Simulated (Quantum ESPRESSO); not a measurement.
# The crystal structure of TlInTe₂

TlInTe₂ (space group I4/mcm, No. 140); a = 8.228 Å and c = 7.017 Å. Cell and atoms were relaxed with LDA in Quantum ESPRESSO.

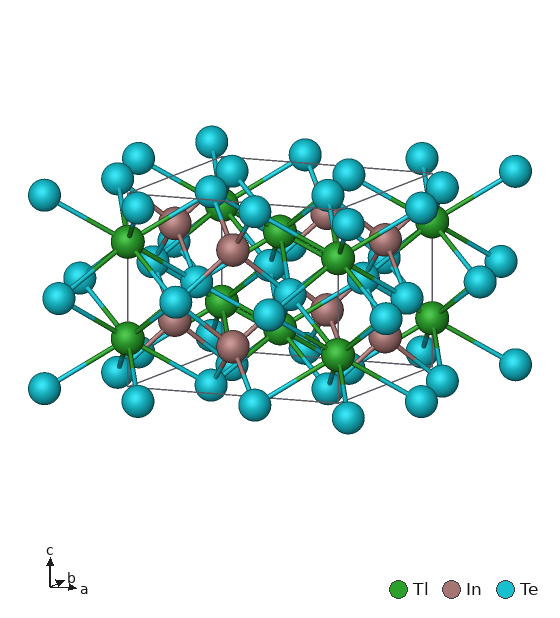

The frame is the conventional cell. Atoms beyond the cell are drawn where they complete the neighbours of those inside.

## Questions

1. How many Te atoms surround each Tl, and how far away?
2. By how many Te atoms is In surrounded, and in which shape?
3. And seen from Te: to which atoms is it bound?

## Answers

1. Eight Te, 3.47 Å away.
2. Four Te, at the corners of a tetrahedron, 2.80 Å away.
3. To two In and four Tl.

The relaxed cell's volume is 8.0 % smaller than the measured one.

The run (Quantum ESPRESSO's pw.x, cell relaxation, LDA, TlInTe2, 8 atoms, k-mesh 6×6×6, cutoff 544.2 eV) took 16 min on 4 MPI ranks of Arm Neoverse V1, shared host.

[This study's Quantum ESPRESSO runs used version 7.5.]
